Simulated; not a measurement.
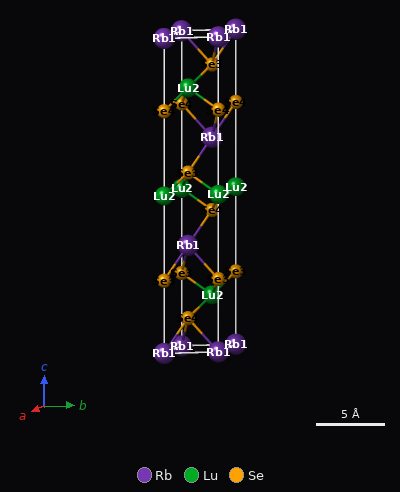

Figure 1. The structure as given in the input (ball-and-stick view of the cell 3 times as large as that of the calculation, set on its symmetry axes, seen slightly off an axis; atoms are numbered from 1 in the order of the input). An atom can appear more than once, as a periodic image. Near neighbours in the periodic cell (some may lie outside the picture): Rb has 6 Se at 3.39 Å; Lu has 6 Se at 2.82 Å; Se has 3 Lu at 2.82 Å and 3 Rb at 3.39 Å.

**Phonon calculation of RbLuSe$_{2}$**

RbLuSe$_{2}$ (4 atoms in the cell), computed with DFT, PBEsol, PAW with the program's default frozen-core files, scalar-relativistic; harmonic phonons by finite displacements, no spin polarisation.

The structure derives from an entry of the Crystallography Open Database. It belongs to a series of runs on one base structure; here: volume scaled by 1.015, PAW files. Figures and captions count atoms from 1; the log counts them from 0 in places.

The input
```yaml
crystal:
  lattice:
    - [2.05624854955, 1.1871756536, 7.88366421168]
    - [-2.05624854955, 1.1871756536, 7.88366421168]
    - [0.0, -2.3743513072, 7.88366421168]
  atoms:
    - { symbol: Rb, position: [0.0, 0.0, 0.0] }
    - { symbol: Lu, position: [0.5, 0.5, 0.5] }
    - { symbol: Se, position: [0.231035530339, 0.231035530339, 0.231035530339] }
    - { symbol: Se, position: [0.768964469661, 0.768964469661, 0.768964469661] }
kpoints:
  mp_grid: { grid: [6, 6, 6] }
scf:
  occupations: { method: fixed }
hamiltonian:
  xc: pbesol
  pseudopotentials: { kind: paw }
phonons:
  supercell: [1, 1, 1]
```

Launched with:
```bash
dft run input.yaml --threads 1 --pin off --max-ram 3072MiB --backend cpu --events-out ev --progress --plain --runs-dir out
```

What the program printed
```
Engine: dft, x86_64-unknown-linux-gnu
Pseudopotentials: kind: paw
Pseudopotential: Rb, paw, valence charge 9, recommended cutoff 420 eV (normal), Rb.paw
Pseudopotential: Lu, paw, valence charge 25, recommended cutoff 420 eV (normal), Lu.paw
Pseudopotential: Se, paw, valence charge 16, recommended cutoff 420 eV (normal), Se.paw
Functional definition: PBEsol
  exchange = pbesol_x
  correlation = pbesol_c
Crystal: 4 atoms, lattice volume = 115.470 Å³
Basis set: ecut = 420 eV, 2241 PW (Γ), exchange–correlation on 120×120×120 points (8 copies of the dense FFT grid, shifted against one another)
Bands: 40, of which v1, the nominal top of the filled ones, is band 33 counted from 1 (32 counted from 0)
Symmetry: 12 space group operations
k-points: 32 of 216
Non-local potential: Rb, projectors of the file, l = 0: 3, l = 1: 2, l = 2: 2
Non-local potential: Lu, projectors of the file, l = 0: 3, l = 1: 2, l = 2: 2, l = 3: 3
Non-local potential: Se, projectors of the file, l = 0: 2, l = 1: 2, l = 2: 3, l = 3: 1
PAW form: soft (Blöchl's): semilocal exchange-correlation on the pseudo side does not see the compensation charge
PAW frozen core: Rb, regenerated for the run's functional, and the local potential with it (the file was generated under x = pbe(κ = 0.804, μ = 0.2195149727645171), c = pbe(β = 0.06672455060314922))
PAW frozen core: Lu, regenerated for the run's functional, and the local potential with it (the file was generated under x = pbe(κ = 0.804, μ = 0.2195149727645171), c = pbe(β = 0.06672455060314922))
PAW frozen core: Se, regenerated for the run's functional, and the local potential with it (the file was generated under x = pbe(κ = 0.804, μ = 0.2195149727645171), c = pbe(β = 0.06672455060314922))
PAW one-centre angular grid: Rb, 110 points (default); XC on 64 Gauss nodes
PAW one-centre angular grid: Lu, 590 points (default); XC on 64 Gauss nodes
PAW one-centre angular grid: Se, 590 points (default); XC on 64 Gauss nodes
Initial density: superposition of atomic densities (neutral atoms: chi_scale 0, normalization atom), corrected by the library's trained network
Initial wavefunctions: pseudopotential atomic-orbital guess
Functional: x = pbesol(κ = 0.804, μ = 0.12345679012345678), c = pbesol(β = 0.046)
SCF iter   1: F=—  HF=-28683.634658 eV  |F-HF|=—  |Δ(HF+E_count)|=         —  Δρ=2.68e-3  dr2=1.55e-2  ethr=1.77e-3  ⟨swp⟩=5.2  Hψ=4618  notcnv=0  defer=125
preconditioner: auto → Resta (q_TF=auto, 2.485 Å⁻¹)  ε∞=5.4  [insulator: Δε(μ)=1.740 eV  Ē_g=9.857 eV  n_scr=30 (ndim 8)  ℏωp=20.7 eV  f_vac=0.094  ε∞_Penn≈5.4]
SCF iter   2: F=—  HF=-28683.628494 eV  |F-HF|=—  |Δ(HF+E_count)|=   6.16e-3  Δρ=1.31e-3  dr2=3.11e-3  ethr=2.36e-5  ⟨swp⟩=3.1  Hψ=2783  notcnv=0  defer=157
SCF iter   3: F=—  HF=-28683.628222 eV  |F-HF|=—  |Δ(HF+E_count)|=   2.72e-4  Δρ=4.82e-4  dr2=2.89e-4  ethr=4.72e-6  ⟨swp⟩=2.1  Hψ=1851  notcnv=0  defer=158
SCF iter   4: F=—  HF=-28683.628437 eV  |F-HF|=—  |Δ(HF+E_count)|=   2.14e-4  Δρ=3.76e-4  dr2=1.40e-4  ethr=4.37e-7  ⟨swp⟩=3.0  Hψ=3176  notcnv=0  defer=158
SCF iter   5: F=—  HF=-28683.628260 eV  |F-HF|=—  |Δ(HF+E_count)|=   1.76e-4  Δρ=7.72e-5  dr2=1.16e-5  ethr=2.12e-7  ⟨swp⟩=3.0  Hψ=2653  notcnv=0  defer=133
SCF iter   6: F=—  HF=-28683.628259 eV  |F-HF|=—  |Δ(HF+E_count)|=   1.16e-6  Δρ=3.19e-5  dr2=1.79e-6  ethr=1.75e-8  ⟨swp⟩=2.9  Hψ=2346  notcnv=0  defer=79
SCF iter   7: F=—  HF=-28683.628350 eV  |F-HF|=—  |Δ(HF+E_count)|=   9.09e-5  Δρ=1.16e-5  dr2=3.27e-7  ethr=2.71e-9  ⟨swp⟩=3.0  Hψ=2630  notcnv=0  defer=74
SCF iter   8: F=—  HF=-28683.628351 eV  |F-HF|=—  |Δ(HF+E_count)|=   4.76e-7  Δρ=2.91e-6  dr2=2.09e-8  ethr=4.95e-10  ⟨swp⟩=2.0  Hψ=1910  notcnv=0  defer=75
SCF iter   9: F=—  HF=-28683.628351 eV  |F-HF|=—  |Δ(HF+E_count)|=   2.79e-8  Δρ=8.57e-7  dr2=2.35e-9  ethr=3.17e-11  ⟨swp⟩=2.0  Hψ=2264  notcnv=0  defer=75
SCF iter  10: F=—  HF=-28683.628351 eV  |F-HF|=—  |Δ(HF+E_count)|=  9.31e-10  Δρ=2.11e-7  dr2=7.82e-11  ethr=3.56e-12  ⟨swp⟩=2.9  Hψ=2841  notcnv=0  defer=75
SCF iter  11: F=-28683.628351 eV  HF=-28683.628351 eV  |F-HF|=3.64e-11  |Δ(HF+E_count)|=  1.46e-11  Δρ=9.71e-8  dr2=2.31e-11  ethr=1.00e-12  ⟨swp⟩=15.2  Hψ=9535  notcnv=0
SCF 1 converged in 11 iterations: F = -28683.628351 eV  dr2 = 2.31e-11
  greatest PAW one-centre occupation: 1.000 electrons in one spin orbital (limit 2), on the Se atom at site 3 (counted from 0), in its partial waves of l = 2
Symmetry: 2 space group operations
k-points: 68 of 216 (time reversal used)
Initial density: handed on by an earlier stage of this run
Initial wavefunctions: those handed on with the density
iter 1 solved again at ethr=7.81e-9 eV; its pass at ethr=3.10e-3 eV (dr2=5.15e-6 eV) is discarded
SCF iter   1: F=—  HF=-28683.628352 eV  |F-HF|=—  |Δ(HF+E_count)|=         —  Δρ=6.02e-5  dr2=9.83e-6  ethr=7.81e-9  ⟨swp⟩=4.0  Hψ=11617  notcnv=0  defer=251
preconditioner: auto → Resta (q_TF=auto, 2.485 Å⁻¹)  ε∞=5.4  [insulator: Δε(μ)=1.801 eV  Ē_g=9.872 eV  n_scr=30 (ndim 8)  ℏωp=20.7 eV  f_vac=0.089  ε∞_Penn≈5.4]
SCF iter   2: F=—  HF=-28683.628346 eV  |F-HF|=—  |Δ(HF+E_count)|=   5.48e-6  Δρ=2.86e-5  dr2=2.43e-6  ethr=7.81e-9  ⟨swp⟩=2.0  Hψ=3660  notcnv=0  defer=251
SCF iter   3: F=—  HF=-28683.628345 eV  |F-HF|=—  |Δ(HF+E_count)|=   7.68e-7  Δρ=6.87e-6  dr2=8.21e-8  ethr=3.68e-9  ⟨swp⟩=2.1  Hψ=3832  notcnv=0  defer=251
SCF iter   4: F=—  HF=-28683.628345 eV  |F-HF|=—  |Δ(HF+E_count)|=   7.63e-9  Δρ=2.58e-6  dr2=1.20e-8  ethr=1.24e-10  ⟨swp⟩=2.8  Hψ=5261  notcnv=0  defer=251
SCF iter   5: F=—  HF=-28683.628345 eV  |F-HF|=—  |Δ(HF+E_count)|=   4.80e-9  Δρ=1.13e-6  dr2=1.77e-9  ethr=1.82e-11  ⟨swp⟩=2.9  Hψ=5152  notcnv=0  defer=251
SCF iter   6: F=—  HF=-28683.628345 eV  |F-HF|=—  |Δ(HF+E_count)|=   1.43e-9  Δρ=5.24e-7  dr2=2.62e-10  ethr=2.68e-12  ⟨swp⟩=2.8  Hψ=6366  notcnv=0  defer=251
SCF iter   7: F=—  HF=-28683.628345 eV  |F-HF|=—  |Δ(HF+E_count)|=  2.15e-10  Δρ=2.84e-7  dr2=8.06e-11  ethr=1.00e-12  ⟨swp⟩=3.0  Hψ=5273  notcnv=0  defer=251
SCF iter   8: F=—  HF=-28683.628345 eV  |F-HF|=—  |Δ(HF+E_count)|=  2.18e-11  Δρ=8.74e-8  dr2=1.02e-11  ethr=1.00e-12  ⟨swp⟩=2.0  Hψ=3292  notcnv=0  defer=251
SCF iter   9: F=-28683.628345 eV  HF=-28683.628345 eV  |F-HF|=3.64e-12  |Δ(HF+E_count)|=  1.82e-11  Δρ=3.15e-8  dr2=1.62e-12  ethr=1.00e-12  ⟨swp⟩=8.0  Hψ=17366  notcnv=0
SCF 2 converged in 9 iterations: F = -28683.628345 eV  dr2 = 1.62e-12
iter 1 solved again at ethr=1.23e-7 eV; its pass at ethr=3.10e-3 eV (dr2=8.15e-5 eV) is discarded
SCF iter   1: F=—  HF=-28683.628280 eV  |F-HF|=—  |Δ(HF+E_count)|=         —  Δρ=3.29e-4  dr2=9.97e-5  ethr=1.23e-7  ⟨swp⟩=3.0  Hψ=12028  notcnv=0  defer=324
SCF iter   2: F=—  HF=-28683.628245 eV  |F-HF|=—  |Δ(HF+E_count)|=   3.48e-5  Δρ=8.51e-5  dr2=7.79e-6  ethr=1.23e-7  ⟨swp⟩=2.0  Hψ=4124  notcnv=0  defer=290
SCF iter   3: F=—  HF=-28683.628243 eV  |F-HF|=—  |Δ(HF+E_count)|=   2.26e-6  Δρ=4.93e-5  dr2=8.68e-7  ethr=1.18e-8  ⟨swp⟩=2.1  Hψ=4948  notcnv=0  defer=172
SCF iter   4: F=—  HF=-28683.628332 eV  |F-HF|=—  |Δ(HF+E_count)|=   8.85e-5  Δρ=6.88e-6  dr2=5.82e-8  ethr=1.32e-9  ⟨swp⟩=2.8  Hψ=4845  notcnv=0  defer=159
SCF iter   5: F=—  HF=-28683.628332 eV  |F-HF|=—  |Δ(HF+E_count)|=   6.96e-9  Δρ=3.56e-6  dr2=1.29e-8  ethr=8.82e-11  ⟨swp⟩=2.8  Hψ=6424  notcnv=0  defer=160
SCF iter   6: F=—  HF=-28683.628332 eV  |F-HF|=—  |Δ(HF+E_count)|=   2.12e-9  Δρ=9.43e-7  dr2=1.96e-9  ethr=1.95e-11  ⟨swp⟩=2.0  Hψ=4107  notcnv=0  defer=160
SCF iter   7: F=—  HF=-28683.628332 eV  |F-HF|=—  |Δ(HF+E_count)|=  1.16e-10  Δρ=4.44e-7  dr2=1.89e-10  ethr=2.96e-12  ⟨swp⟩=2.0  Hψ=4641  notcnv=0  defer=160
SCF iter   8: F=—  HF=-28683.628332 eV  |F-HF|=—  |Δ(HF+E_count)|=  4.00e-11  Δρ=2.64e-7  dr2=5.79e-11  ethr=1.00e-12  ⟨swp⟩=3.4  Hψ=5654  notcnv=0  defer=160
SCF iter   9: F=-28683.628332 eV  HF=-28683.628332 eV  |F-HF|=7.28e-12  |Δ(HF+E_count)|=  6.91e-11  Δρ=5.48e-8  dr2=3.77e-12  ethr=1.00e-12  ⟨swp⟩=7.6  Hψ=19632  notcnv=0
SCF 3 converged in 9 iterations: F = -28683.628332 eV  dr2 = 3.77e-12
  greatest PAW one-centre occupation: 1.000 electrons in one spin orbital (limit 2), on the Se atom at site 2 (counted from 0), in its partial waves of l = 2
iter 1 solved again at ethr=3.56e-8 eV; its pass at ethr=3.10e-3 eV (dr2=2.35e-5 eV) is discarded
SCF iter   1: F=—  HF=-28683.628259 eV  |F-HF|=—  |Δ(HF+E_count)|=         —  Δρ=1.68e-4  dr2=2.02e-5  ethr=3.56e-8  ⟨swp⟩=3.0  Hψ=10814  notcnv=0  defer=152
preconditioner: auto → Resta (q_TF=auto, 2.485 Å⁻¹)  ε∞=5.4  [insulator: Δε(μ)=1.799 eV  Ē_g=9.872 eV  n_scr=30 (ndim 8)  ℏωp=20.7 eV  f_vac=0.089  ε∞_Penn≈5.4]
SCF iter   2: F=—  HF=-28683.628248 eV  |F-HF|=—  |Δ(HF+E_count)|=   1.05e-5  Δρ=7.83e-5  dr2=4.12e-6  ethr=3.05e-8  ⟨swp⟩=2.0  Hψ=4423  notcnv=0  defer=152
SCF iter   3: F=—  HF=-28683.628337 eV  |F-HF|=—  |Δ(HF+E_count)|=   8.82e-5  Δρ=1.11e-5  dr2=1.73e-7  ethr=6.24e-9  ⟨swp⟩=2.3  Hψ=4773  notcnv=0  defer=152
SCF iter   4: F=—  HF=-28683.628337 eV  |F-HF|=—  |Δ(HF+E_count)|=   1.63e-7  Δρ=9.61e-6  dr2=8.79e-8  ethr=2.63e-10  ⟨swp⟩=3.1  Hψ=6182  notcnv=0  defer=152
SCF iter   5: F=—  HF=-28683.628337 eV  |F-HF|=—  |Δ(HF+E_count)|=   1.33e-7  Δρ=1.96e-6  dr2=4.36e-9  ethr=1.33e-10  ⟨swp⟩=3.0  Hψ=5679  notcnv=0  defer=152
SCF iter   6: F=—  HF=-28683.628337 eV  |F-HF|=—  |Δ(HF+E_count)|=  7.28e-12  Δρ=6.24e-7  dr2=7.24e-10  ethr=6.60e-12  ⟨swp⟩=2.7  Hψ=5456  notcnv=0  defer=152
SCF iter   7: F=—  HF=-28683.628337 eV  |F-HF|=—  |Δ(HF+E_count)|=  3.06e-10  Δρ=2.42e-7  dr2=1.02e-10  ethr=1.10e-12  ⟨swp⟩=2.8  Hψ=4958  notcnv=0  defer=152
SCF iter   8: F=—  HF=-28683.628337 eV  |F-HF|=—  |Δ(HF+E_count)|=  4.37e-11  Δρ=1.05e-7  dr2=1.44e-11  ethr=1.00e-12  ⟨swp⟩=2.2  Hψ=4757  notcnv=0  defer=152
SCF iter   9: F=-28683.628337 eV  HF=-28683.628337 eV  |F-HF|=1.46e-11  |Δ(HF+E_count)|=    0.00e0  Δρ=2.25e-8  dr2=8.16e-13  ethr=1.00e-12  ⟨swp⟩=8.0  Hψ=18259  notcnv=0
SCF 4 converged in 9 iterations: F = -28683.628337 eV  dr2 = 8.16e-13
iter 1 solved again at ethr=1.00e-12 eV; its pass at ethr=3.10e-3 eV (dr2=4.18e-10 eV) is discarded
SCF iter   1: F=—  HF=-28683.628340 eV  |F-HF|=—  |Δ(HF+E_count)|=         —  Δρ=1.86e-6  dr2=7.72e-10  ethr=1.00e-12  ⟨swp⟩=4.0  Hψ=13361  notcnv=0  defer=152
preconditioner: auto → Resta (q_TF=auto, 2.485 Å⁻¹)  ε∞=5.4  [insulator: Δε(μ)=1.801 eV  Ē_g=9.871 eV  n_scr=30 (ndim 8)  ℏωp=20.7 eV  f_vac=0.089  ε∞_Penn≈5.4]
SCF iter   2: F=—  HF=-28683.628337 eV  |F-HF|=—  |Δ(HF+E_count)|=   3.15e-6  Δρ=9.89e-7  dr2=2.62e-10  ethr=1.00e-12  ⟨swp⟩=2.0  Hψ=3934  notcnv=0  defer=152
SCF iter   3: F=—  HF=-28683.628337 eV  |F-HF|=—  |Δ(HF+E_count)|=  3.27e-11  Δρ=4.28e-7  dr2=6.64e-11  ethr=1.00e-12  ⟨swp⟩=2.0  Hψ=3327  notcnv=0  defer=152
SCF iter   4: F=-28683.628337 eV  HF=-28683.628337 eV  |F-HF|=1.09e-11  |Δ(HF+E_count)|=  1.46e-11  Δρ=6.05e-8  dr2=5.52e-12  ethr=1.00e-12  ⟨swp⟩=7.3  Hψ=19506  notcnv=0
SCF 5 converged in 4 iterations: F = -28683.628337 eV  dr2 = 5.52e-12
SCF converged after 11 iterations
Free energy (F): -28683.628351 eV
Harris-Foulkes:  -28683.628351 eV  (|F-HF|=3.64e-11)
Internal energy: -28683.628351 eV  (E = F + TS)
E sigma→0 (E₀):  -28683.628351 eV
Fermi energy:    7.973482 eV
--- Per-component energies (eV) ---
  E_band       = -907.749442
  E_kinetic    = 851.129382
  E_local      = -15271.631344  (includes V_loc(G=0)·N_el)
  E_nonlocal   = -430.246649
  E_hartree    = 6893.019676
  E_xc         = -554.830157
  E_vxc        = -593.188044  (∫ρ·V_xc dr)
  E_paw        = -13558.796841  (= ΣΔE_a)
  E_vpaw       = 750.148866  (= ΣTr[D̂ρ^β])
  E_aug_tail   = -0.001178  (compensation charges beyond the density's cutoff)
  E_ewald      = -6615.603979
  E_core_change = 3.332739  (= ΣΔE_core)
  E_smearing   = -0.000000  (= −TS)
  E_closure    = 0.000000  (closes the sum)
  Σ components = -28683.628351   (vs F -28683.628351, Δ=0.00e0)
--- Forces (eV/Å), atoms counted from 1 ---
  atom   1  Rb    -0.00000000    -0.00000000    -0.00000000
  atom   2  Lu     0.00000000     0.00000000     0.00000000
  atom   3  Se    -0.00000000     0.00000000    -0.00005232
  atom   4  Se     0.00000000     0.00000000     0.00005232
  max |Σ_I F_I| component: 2.89e-19 eV/Å
--- Band table (eV; the first three rows and the last of 32) ---
  k-point 0: bands = ["-47.5228", "-38.1756", "-38.1756", "-38.1755", "-38.1755", "-38.1704", "-38.1704", "-38.1701", "-38.1701", "-38.1699", "-38.1698", "-18.3597", "-18.2419", "-18.1665", "-18.1665", "-4.2328", "-3.8166", "-2.3198", "-2.3198", "-2.0260", "3.7143", "3.7143", "3.7273", "3.7351", "3.7514", "3.7514", "3.7742", "4.4641", "6.2521", "6.2521", "7.5977", "7.9735", "7.9735", "10.4670", "10.9810", "11.1474", "11.1474", "12.7553", "13.1621", "13.1621"]
  k-point 1: bands = ["-47.5224", "-38.1756", "-38.1756", "-38.1755", "-38.1755", "-38.1704", "-38.1703", "-38.1702", "-38.1701", "-38.1698", "-38.1698", "-18.3491", "-18.2371", "-18.1883", "-18.1712", "-4.0948", "-3.7458", "-2.4262", "-2.3508", "-2.1005", "3.7129", "3.7203", "3.7321", "3.7373", "3.7416", "3.7507", "3.7651", "4.7619", "5.8838", "6.3280", "6.7331", "7.5917", "7.6028", "10.7837", "11.0851", "11.6852", "12.0540", "12.5770", "13.3293", "13.5127"]
  k-point 2: bands = ["-47.5216", "-38.1756", "-38.1756", "-38.1754", "-38.1754", "-38.1704", "-38.1703", "-38.1702", "-38.1701", "-38.1698", "-38.1697", "-18.3278", "-18.2334", "-18.2252", "-18.1806", "-3.8283", "-3.5997", "-2.5790", "-2.4116", "-2.2498", "3.7229", "3.7248", "3.7290", "3.7411", "3.7481", "3.7510", "3.7546", "4.7962", "5.4135", "5.9867", "6.4463", "7.0924", "7.1418", "10.3341", "11.9749", "12.2995", "12.4508", "12.9651", "13.7406", "13.9287"]
  k-point 31: bands = ["-47.5228", "-38.1756", "-38.1756", "-38.1755", "-38.1755", "-38.1704", "-38.1704", "-38.1701", "-38.1701", "-38.1699", "-38.1698", "-18.3612", "-18.2403", "-18.1665", "-18.1665", "-4.4250", "-3.4627", "-2.3199", "-2.3199", "-2.2301", "3.7133", "3.7139", "3.7139", "3.7347", "3.7514", "3.7514", "3.7742", "4.9242", "6.2959", "6.2959", "6.6470", "7.8643", "7.8643", "11.0064", "11.2006", "11.2006", "11.6862", "12.6412", "13.4041", "13.8953"]
--- Phonons: 4 displaced members + reference (amplitude 0.0025 Å, Σ member SCF iterations 31) ---
  symmetry images taken by strict's conditions (phonons.symmetry_images: auto; settled by no image being taken that strict refuses)
  ASR residual: 3.168e-4 → 0.000e0 eV/Å²; symmetrization residual: 4.692e-4 eV/Å²
  largest component of a force at the reference: 5.2e-5 eV/Å
  ASR residual per site (eV/Å²): 3.17e-4 7.08e-5 2.95e-4 2.95e-4
  Γ frequencies (cm⁻¹): 0.00 0.00 0.00 65.60 65.60 103.69 120.62 120.62 127.77 127.77 164.61 170.42
  density of states and harmonic sums: on the 18×18×18 q-mesh, interpolated from the force constants of a 1×1×1 supercell (no non-analytic term)
  largest difference from the sums on the solved wave vectors: F 6.58e-1 eV, S 9.16e-4 and C_V 2.58e-4 eV/K
  zero-point energy: 0.075143 eV/cell   skipped modes (ω ≤ 0): 3   left out of the sums: 4.29e-5 of the cell's modes: C_V's classical limit lies that fraction below 3 k_B per atom; for a crystal, a wire or a layer, F and S can be off by more, and a phonons.interpolated_qmesh denser along its periods is the remedy for the sampling
```

Results in brief

- outcome: converged
- space group (tolerance 0.01 Å): R-3m (166)
- electrons treated: 66
- free energy: −28683.6284 eV
- Fermi energy: 7.973 eV
- gap on the k-point mesh: 1.80 eV
- largest force (length of the vector): under 0.001 eV/Å
- hardware: 1 thread of AMD EPYC 7571, 32 GiB of memory available, shared host
- wall time: 5.4 min
- peak memory: 0.72 GiB
